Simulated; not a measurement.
## A failed many-body run on AlAs (F-43m)

What is wrong with this input for AlAs (F-43m)?

Program: an electronic-structure code. Level of theory: G0W0 on PBE, plane waves, PAW; PAW set soft_1. Results are calculated unless marked as measured.

**1. The starting structure**

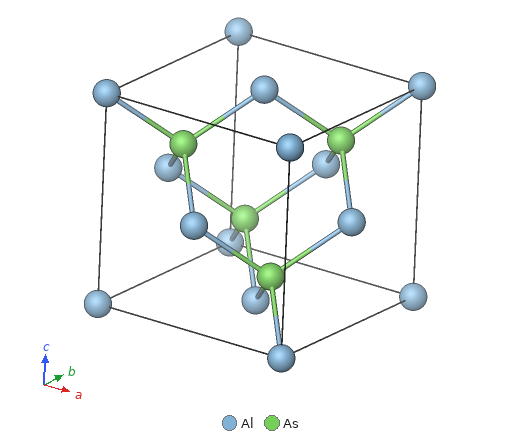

Start, viewed from a free direction; aluminium light blue, arsenic green. This picture shows the conventional cell, with its axes. Bonds to atoms that aren't drawn are left out. Some periodic images of atoms are drawn too.

The cell and positions come from the Crystallography Open Database and are kept as given unless a step says otherwise. The default PAW set here is soft_1. Its files were made with PBE.

**2. First try**

input.yaml reads:

```yaml
crystal:
  lattice:
    - [0.0, 2.8304, 2.8304]
    - [2.8304, 0.0, 2.8304]
    - [2.8304, 2.8304, 0.0]
  atoms:
    - { symbol: Al, position: [0.0, 0.0, 0.0] }
    - { symbol: As, position: [0.25, 0.25, 0.25] }
kpoints:
  mp_grid: { grid: [4, 4, 4] }
hamiltonian:
  xc: pbe
  pseudopotentials: { kind: paw_fr, paw: { folder: soft_1 } }
scf:
  occupations: { method: fixed }
magnetization:
  noncollinear: true
  spin_orbit: true
gw:
  n_empty_bands: 47
  ecut_chi: 60
  qp_bands: [v2, c2]
  qp_kpoints: band_edges
  screening: { model: contour_deformation }
```

Run with:

```console
$ dft run input.yaml --threads 3 --pin off --max-ram 92160MiB --backend cpu --events-out ev --progress --plain --runs-dir out
```

Numbers of over 12 decimals in the logs are rounded to 6 here.

The program printed:

```text
Error: gw: with magnetization.noncollinear: true — the χ₀/Σ pipeline is wired for the unpolarised channel only — spinor oscillator elements and the per-channel sum are not implemented; use an unpolarised deck
```

It took 0.05 s on 3 threads of AMD EPYC 7R13 (Zen 3), shared host; peak memory 0.039 GiB.

**Diagnosis.**

The program refused the input before any cycle.

The program's message: “Error: gw: with magnetization.noncollinear: true — the χ₀/Σ pipeline is wired for the unpolarised channel only — spinor oscillator elements and the per-channel sum are not implemented; use an unpolari …”

The fault: spin-orbit coupling. The physics allows it, but this program's G0W0 has no spinor form; spin-orbit coupling is taken from a separate density-functional step.

**3. A better input**

Now the one-shot GW correction: screening in the RPA, then the self-energy of the levels asked for. This step takes PAW set soft_1 files.

input.yaml, the sections that differ from step 2:

```yaml
kpoints:
  mp_grid: { grid: [6, 6, 6] }
hamiltonian:
  xc: pbe
  pseudopotentials: { kind: paw, paw: { folder: soft_1 } }
# crystal, scf, gw: as in step 2
# magnetization: removed
```

Run with:

```console
$ dft run input.yaml --threads 3 --pin off --max-ram 92160MiB --backend cuda --events-out ev --progress --plain --runs-dir out --devices 1 --max-vram 13GiB
```

The program printed:

```text
GPUs: using 1 of 1 available (devices: 1).
[...]
device memory: the entry about to start is reckoned to put 0.5 GiB on a device that reports 44.8 GiB free (of which the cap on the GPU budget leaves the run 13.0 GiB)
GPU FFT provider: cuFFT
GPU libraries: cuBLAS 13.8.2, cuFFT 12.4.0, cuSOLVER 12.3.4
Crystal: 2 atoms, lattice volume = 45.350 Å³
Basis set: ecut = 420 eV, 893 PW (Γ)
Bands: 13, of which v1, the nominal top of the filled ones, is band 9 counted from 1 (8 counted from 0)
Symmetry: 24 space group operations
[...]
k-points: 16 of 216 (time reversal used)
[...]
GPU buffer pool allocated for 19683 grid points (all kernels)
GPU transforms: local potential and band sums: pruned to the plane-wave sphere, on 25×27×27
[...]
SCF iter   1: F=—  HF=-5394.730708 eV  |F-HF|=—  |Δ(HF+E_count)|=         —  Δρ=3.67e-2  dr2=6.87e-1  ethr=3.10e-3  ⟨swp⟩=4.0  Hψ=1075  notcnv=0  defer=24
[...]
0     8      6.1150   -15.7604     1.5576   -13.9383  0.7728     5.8497     5.8504  root
     0     9      6.1150   -15.7604     1.5576   -13.9383  0.7728     5.8497     5.8504  root
     0    10      8.1705    -9.6608    -3.5559   -13.8774  0.7843     8.8361     8.8311  root
     0    11     10.4150    -6.6754    -4.1238   -11.2063  0.7650    10.8248    10.8220  root
     1     8      5.8533   -15.6525     1.6148   -13.7492  0.7705     5.5639     5.5649  root
     1     9      5.8533   -15.6525     1.6148   -13.7492  0.7705     5.5639     5.5649  root
     1    10      8.9453    -8.5108    -3.6988   -12.7489  0.7790     9.4883     9.4846  root
     1    11     10.8499    -6.6583    -4.2571   -11.3340  0.7588    11.2718    11.2686  root
[...]
12     8      3.9487   -15.3626     2.2928   -12.6169  0.7476     3.4921     3.4958  root
    12     9      3.9487   -15.3626     2.2928   -12.6169  0.7476     3.4921     3.4958  root
    12    10      7.5569    -5.5225    -3.4650    -9.1299  0.7898     7.6995     7.6992  root
    12    11      8.4168    -6.5275    -3.5251   -10.3137  0.7868     8.6787     8.6779  root
[key lines of the parts left out:]
SCF converged after 7 iterations
Free energy (F): -5394.599630 eV
Fermi energy:    6.114961 eV
```

Elapsed: 20 s, on 1 × NVIDIA H100 80GB HBM3 (shared by 6 runs) with 3 threads; peak memory 0.99 GiB.

This step gave:

* bands summed: 56
* RPA ε∞ on this mesh (eigenvalues): 10.13, 10.13, 10.13
* plane waves in the screening matrix: 59
* q-points in the mesh: 216
* G0W0 gap on the mesh: 1.849 eV
* k of the valence top: 0, 0, 0
* k of the conduction bottom: 0, -0.5, -0.5
* starting gap on the mesh: 1.442 eV
* Z at the valence top: 0.7728
* Z at the conduction bottom: 0.7898
* least direct G0W0 gap on the computed points: 2.981 eV

The gap on the mesh goes from 1.44 eV to 1.85 eV, a correction of +0.41 eV. Between the two edge states, bare exchange in place of the xc potential would open the gap by 5.43 eV, and correlation takes back 5.02 eV.

**4. Outcome**

| Item | Value |
| --- | --- |
| first try | refused after 0.05 s |
| better run | G0W0 gap on the mesh 1.85 eV (6×6×6 mesh, 47 empty bands, screening to 60 eV, PAW set soft_1 files) |

What this shows: The second run differs in: start, files and mesh. Bands and cutoff are finite, so the gap is not at the basis limit. The miss can reach some tenths of an eV and take either sign; the mesh is an error of its own. The many-body steps are scalar-relativistic: spin-orbit coupling is not in them.

[Paths, hosts, dates, memory and timing lines, banners, echoed tables and standing remarks are left out of the program output.]

[Logs are printed without paths, hosts, clocks, repeated set-up lines and the standing remarks that a program may print on its own settings, such as how far it seeks lower states.]

[Runs of the session that timed out or met a known fault of the program may be left out.]

[Cells called generated may have been cut or substituted from an entry of the Crystallography Open Database or the Materials Project.]

[Hosts, paths, dates, database ids (printed as entryN), source tags and the programs' standing remarks are cut or masked in the printed files.]
